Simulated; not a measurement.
# Single-point calculation, with input and output: CH₂SSi

The run: single-point calculation of CH₂SSi, SMILES C#[Si]S. Method and program: RKS wB97M-V/def2-TZVPP.

The geometry is a minimum found at another level. The geometry comes from this level: PBE0-D4/def2-TZVP.

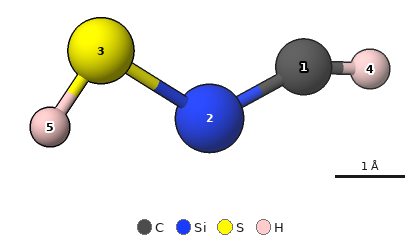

*The input geometry (ball-and-stick view, seen at an oblique angle; atoms are numbered from 1 in the order of the input).*

## Input
```yaml
crystal:
  periodic: [false, false, false]
  atoms:
    - {symbol: C, position_ang: [-1.493556, 0.123293, -0.474770]}
    - {symbol: Si, position_ang: [-0.137100, -0.291028, 0.360698]}
    - {symbol: S, position_ang: [1.800019, 0.382235, -0.136440]}
    - {symbol: H, position_ang: [-2.560449, 0.066830, -0.621484]}
    - {symbol: H, position_ang: [2.391086, -0.281330, 0.871996]}
basis:
  gaussian: {orbitals: def2-TZVPP}
hamiltonian: {xc: {name: wB97M-V}}
```

Hardware: 2 threads of Intel Xeon @ 2.50GHz, 180 GiB of memory available, shared host.

Run as:
```bash
dft run in.yaml --threads 2 --pin off --events-out ev --progress --plain --max-ram 4352MiB
```

## What the program printed
```
Functional definition: wB97M-V
  name "wB97M-V"
  cite "Mardirossian & Head-Gordon, J. Chem. Phys. 144, 214110 (2016) doi:10.1063/1.4952647"
  cite "Becke, J. Chem. Phys. 107, 8554 (1997) doi:10.1063/1.475007"
  cite "Vydrov & Van Voorhis, J. Chem. Phys. 133, 244103 (2010) doi:10.1063/1.3521275"
  # Of w^i u^j: cxij and so on, Table III.
  parameter omega = 0.3/bohr
  parameter cx = 0.15
  parameter cx01 = 1.007
  parameter cx10 = 0.259
  parameter css00 = 0.443
  parameter css04 = -1.437
  parameter css10 = -4.535
  parameter css20 = -3.390
  parameter css43 = 4.278
  parameter cos00 = 1.000
  parameter cos10 = 1.358
  parameter cos20 = 2.924
  parameter cos21 = -8.812
  parameter cos60 = -1.390
  parameter cos61 = 9.142
  parameter b = 6.0
  parameter c = 0.01
  gx(w, u) = 1 - cx + cx01*u + cx10*w
  gss(w, u) = css00 + css04*u^4 + css10*w + css20*w^2 + css43*w^4*u^3
  gos(w, u) = cos00 + cos10*w + (cos20 + cos21*u)*w^2 + (cos60 + cos61*u)*w^6
  exchange = spin_sum(e_x_unif_sr(omega)*gx(b97_w, b97_u_x)) + cx*exact_x_sr(omega) + exact_x_lr(omega)
  correlation = spin_sum(e_c_pw_mod_same_spin*gss(b97_w, b97_u_same))
      + integral(e_c_pw_mod_opposite_spin*gos(b97_w_opposite, b97_u_opposite)) + vv10(b, c)
880 factors; their error is unknown
178 factors; integrals over basis functions are off by at most 1.1e-5 eV
mean field evaluation 1: about -19769.9724 eV, gradient 5.5e1 eV
mean field evaluation 2: about -19755.8876 eV, gradient 8.2e1 eV
mean field evaluation 4: about -19778.4773 eV, gradient 2.5e0 eV
mean field evaluation 8: about -19778.5247 eV, gradient 9.2e-2 eV
mean field evaluation 16: about -19778.5341 eV, gradient 6.3e-5 eV
mean field -19778.53409197 eV, -726.8477215081 hartree, gradient 6.3e-5 eV, S^2 0.000000; 0 other end points of the search recorded, 0 dependent functions left out
reference -19778.53413080 eV, -726.8477229349 hartree; 19, 19 occupied and 124, 124 virtual orbitals, 880 factors
Total energy: -19778.53413080 eV, -726.8477229349 hartree
```

## Summary

| quantity | value |
| --- | --- |
| outcome | converged |
| total energy | −19778.5341 eV |
| SCF solution under orbital rotations | stable |
| wall time | 11 s (CPU time 15 s) |
| peak memory | 0.31 GiB |
